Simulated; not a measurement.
Structure data:

```cif
data_structure
_symmetry_space_group_name_H-M 'P 1'
_symmetry_Int_Tables_number 1
_cell_length_a 7.2923
_cell_length_b 4.0405
_cell_length_c 5.3862
_cell_angle_alpha 90.000
_cell_angle_beta 90.000
_cell_angle_gamma 90.000
_cell_volume 158.70
loop_
_atom_site_label
_atom_site_type_symbol
_atom_site_fract_x
_atom_site_fract_y
_atom_site_fract_z
_atom_site_occupancy
Yb1 Yb 0.67987 0.25000 0.37855 1
Yb2 Yb 0.17987 0.25000 0.12145 1
Yb3 Yb 0.32013 0.75000 0.62145 1
Yb4 Yb 0.82013 0.75000 0.87855 1
Ni1 Ni 0.52860 0.25000 0.90032 1
Ni2 Ni 0.02860 0.25000 0.59968 1
Ni3 Ni 0.47140 0.75000 0.09968 1
Ni4 Ni 0.97140 0.75000 0.40032 1
```

Q: Before looking at a picture, describe the arrangement of atoms.

A: The solid is YbNi. It takes space group Pnma (No. 62) on a primitive orthorhombic lattice. The cell has 8 atoms, namely 4 Yb, 4 Ni. About every Yb there are seven Ni at 2.80 to 3.02 Å. Each Ni is bonded to seven Yb and two Ni (2.80 to 3.02 Å to Yb, 2.33 Å to Ni). The bonds build a three-dimensional framework.

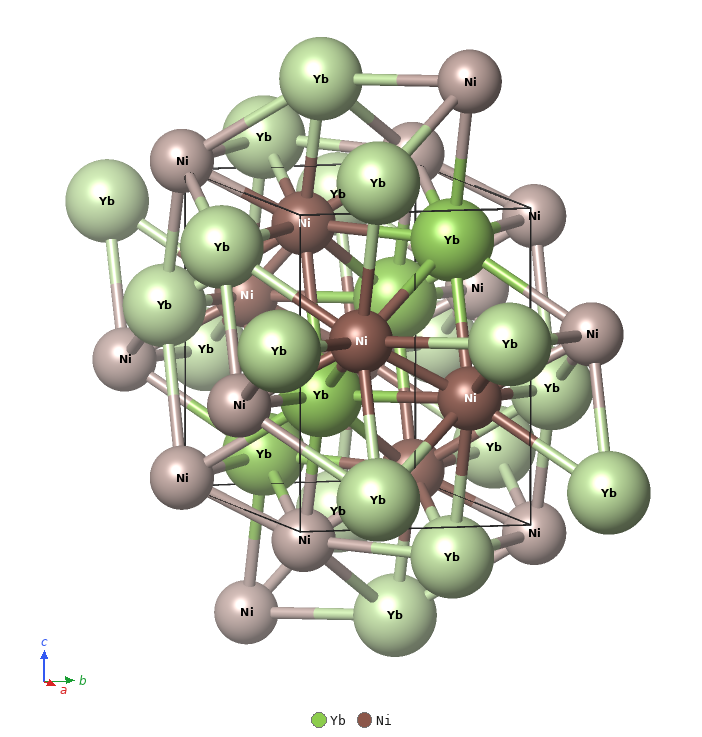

A ball-and-stick rendering, viewed slightly off an axis. The wireframe shows the conventional unit cell. Bonds that leave the box are completed with the atoms at their other ends, in fainter colours.

Starting structure: a structure listed in the Materials Project. Earlier steps of the study may have refined or changed the cell and positions. A calculation with the program used it as input.

Run time: the PBE single point behind this (8 atoms in its input) needed 13 s of wall time on 4 threads of Arm Neoverse V1, with a peak memory of 0.83 GiB. Command: `dft run input.yaml --threads 4 --pin off --max-ram 8192MiB --backend cpu --events-out ev --progress --plain --runs-dir out`. The host was shared, so the time is rough. The program was a development build.
